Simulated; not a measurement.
# How little is enough? Convergence of the optics of CdF2 (model structure), part 2 of 2

Numerical settings are varied one series at a time, to find where the response of CdF2 (model structure) stops changing and what that costs.

DFT, PBE, plane-wave PAW, default files, scalar-relativistic, independent-particle optical response without local fields.

So far. Step 5 (K-mesh of the sum at mesh points): Even the cheapest run, 6×6×1, lies within 1 % of the last. The whole curve is within 5 % from 14×14×1 on. Step 6 (K-mesh with k·p interpolation): Even the cheapest run, 6×6×1, lies within 1 % of the last. The whole curve is within 5 % from 6×6×1 on.

## 7. Number of bands (continued)

The absorbance of the free sheet, 23 bands = 50 bands = 213 bands has structure finer than the step of the table below, so its rows give means over 0.5 eV, whole bins alone (the curve runs from 0 to 6.65 eV). Peaks (eV: height): 4.30: 1.40.

The runs together. Absorbance of the free sheet, 23 bands = 50 bands = 213 bands against photon energy; means over each step:

```
photon energy (eV)  absorbance of the free sheet, 23 bands = 50 bands = 213 bands (%)
               3.0                                                                  0
               3.5                                                             7.5e-4
               4.0                                                              0.603
               4.5                                                               1.29
               5.0                                                               1.20
               5.5                                                               1.31
               6.0                                                               1.34
```

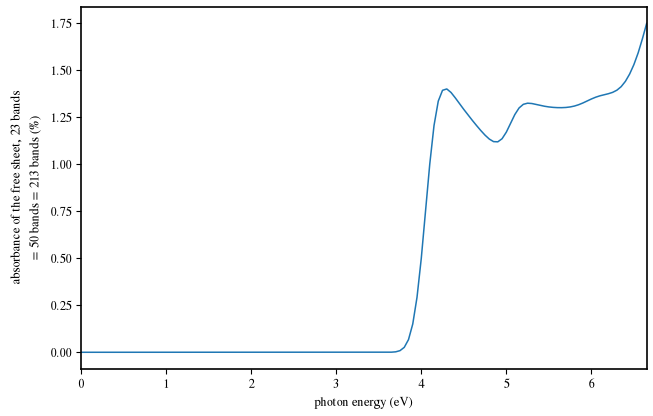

Absorbance of the free sheet, 23 bands = 50 bands = 213 bands against photon energy.

The last two runs still differ by 6.5 %, so the number of bands isn't converged to 1 % within this series. With the program's estimate for the higher bands added, the runs give 0.4666 to 0.4670, so the estimate removes most of this error.

## 8. Basis size

The basis has to describe filled and empty states alike.

File input.yaml:

```yaml
crystal:
  lattice:
    - [3.8618883452, 0.0, 0.0]
    - [0.0, 3.8618883452, 0.0]
    - [0.0, 0.0, 16.87]
  atoms:
    - { symbol: Cd, position: [0.0, 0.0, 0.5] }
    - { symbol: F, position: [0.5, 0.0, 0.444492133] }
    - { symbol: F, position: [0.0, 0.5, 0.555507867] }
kpoints:
  mp_grid: { grid: [6, 6, 1] }
scf:
  occupations: { method: fixed }
hamiltonian:
  xc: pbe
  pseudopotentials: { kind: paw }
basis:
  ecutwfc: 230.0
output:
  optics:
    e_range: [0, 15]
    de: 0.05
    sigma: 0.15
    nscf_kmesh: { grid: [14, 14, 1] }
    bands: { spectra_wanted_up_to: 15 }
```

The other runs of the series differ from it in this setting alone.

```
basis size  static polarisability along x (Å)  against the last (%)  main peak (eV)  curve against the last (%)  time  memory (GiB)
    230 eV                             0.4348                 -6.83           14.19                        10.6  14 s          0.79
    290 eV                             0.4579                 -1.88           13.96                         2.9  18 s          0.87
    360 eV                             0.4663                 -0.08           13.89                         0.5  23 s          0.97
    420 eV                             0.4667                 -0.00           13.88                         0.2  32 s             1
    520 eV                             0.4667                 -0.01           13.88                         0.1  40 s           1.2
    670 eV                             0.4667                 +0.00           13.88                         0.0  60 s           1.5
```

Times are for 4 threads of Arm Neoverse V1, shared host.

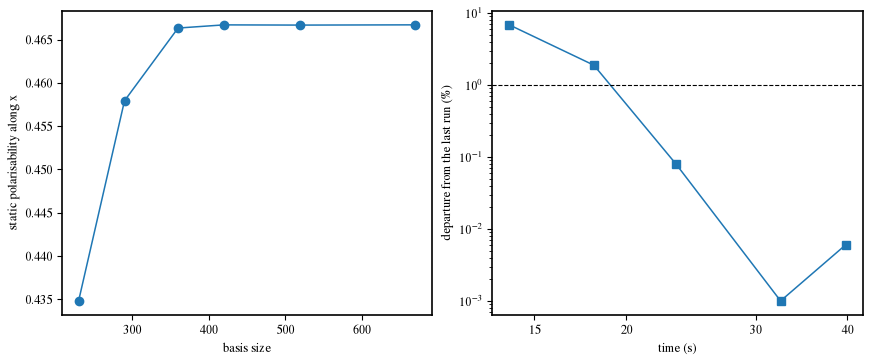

The result against the basis size, and its departure from the last run against time; the dashed line marks 1 %.

From 360 eV on, the result stays within 1 % of the last run, at 39 % of its time. The whole curve is within 5 % from 290 eV on.

## 9. K-mesh of the static perturbation run

This series holds local fields and the functional's kernel, unlike the sums above. Perturbation theory needs no empty bands, but the field response converges with the mesh more slowly than the energy.

File input.yaml:

```yaml
crystal:
  lattice:
    - [3.8618883452, 0.0, 0.0]
    - [0.0, 3.8618883452, 0.0]
    - [0.0, 0.0, 16.87]
  atoms:
    - { symbol: Cd, position: [0.0, 0.0, 0.5] }
    - { symbol: F, position: [0.5, 0.0, 0.444492133] }
    - { symbol: F, position: [0.0, 0.5, 0.555507867] }
  periodic: [true, true, false]
kpoints:
  mp_grid: { grid: [4, 4, 1] }
scf:
  occupations: { method: fixed }
hamiltonian:
  xc: pbe
  pseudopotentials: { kind: paw }
dielectric:
  field_mesh: kpoints
```

The other runs of the series differ from it in this setting alone.

```
k-mesh of the static perturbation run  static polarisability along x (Å)  against the last (%)  time  memory (GiB)
                                4×4×1                             0.4355                 -0.53  15 s           0.8
                                5×5×1                             0.4373                 -0.11  21 s          0.86
                                7×7×1                             0.4378                 +0.00  38 s           1.1
                              10×10×1                             0.4378                 +0.00  78 s           1.7
```

Times are for 4 threads of Arm Neoverse V1, shared host.

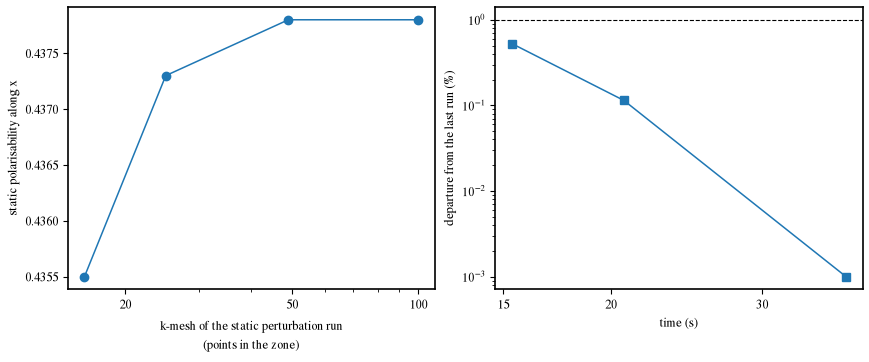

The result against the k-mesh of the static perturbation run, and its departure from the last run against time; the dashed line marks 1 %.

Even the cheapest run, 4×4×1, lies within 1 % of the last.

## 10. What came out

| Item | Value |
| --- | --- |
| k-mesh of the sum at mesh points | 6×6×1 (0.4667 Å, 7.3 s) |
| k-mesh with k·p interpolation | 6×6×1 (0.4666 Å, 12 s) |
| number of bands | not converged (0.4579 angstrom, 2.2 min) |
| basis size | 360 eV (0.4663 Å, 23 s) |
| k-mesh of the static perturbation run | 4×4×1 (0.4355 Å, 15 s) |

What this shows: Settings that hold the static response within 1 %: basis size: 360 eV; k-mesh of the static perturbation run: 4×4×1; k-mesh of the sum at mesh points: 6×6×1; k-mesh with k·p interpolation: 6×6×1. Not converged here: number of bands (summed bands alone). The static response is most sensitive to the number of bands (summed bands alone), where the cheapest run is off by 40.0 %. For the whole curve within 5 %: k-mesh of the sum at mesh points: 14×14×1; k-mesh with k·p interpolation: 6×6×1; basis size: 290 eV. Converging each setting alone doesn't prove that they hold together. Convergence concerns the numerics only. In the base spectrum excitons and phonon-assisted transitions are missing, and so are local fields; PBE gaps are as a rule too small, which pulls the onset down and the polarisability up. In the base run ε includes the program's bounded estimate of what the bands above those summed add. In the base run the cell is 16.9 Å high, and the in-plane polarisability is (ε − 1) times that height over 4π; a run in another cell uses its own height.

[Logs are printed without paths, hosts, clocks, repeated set-up lines and the standing remarks that a program may print on its own settings, such as how far it seeks lower states.]

[Hosts, paths, dates, database ids (printed as entryN), source tags and the programs' standing remarks are cut or masked in the printed files.]
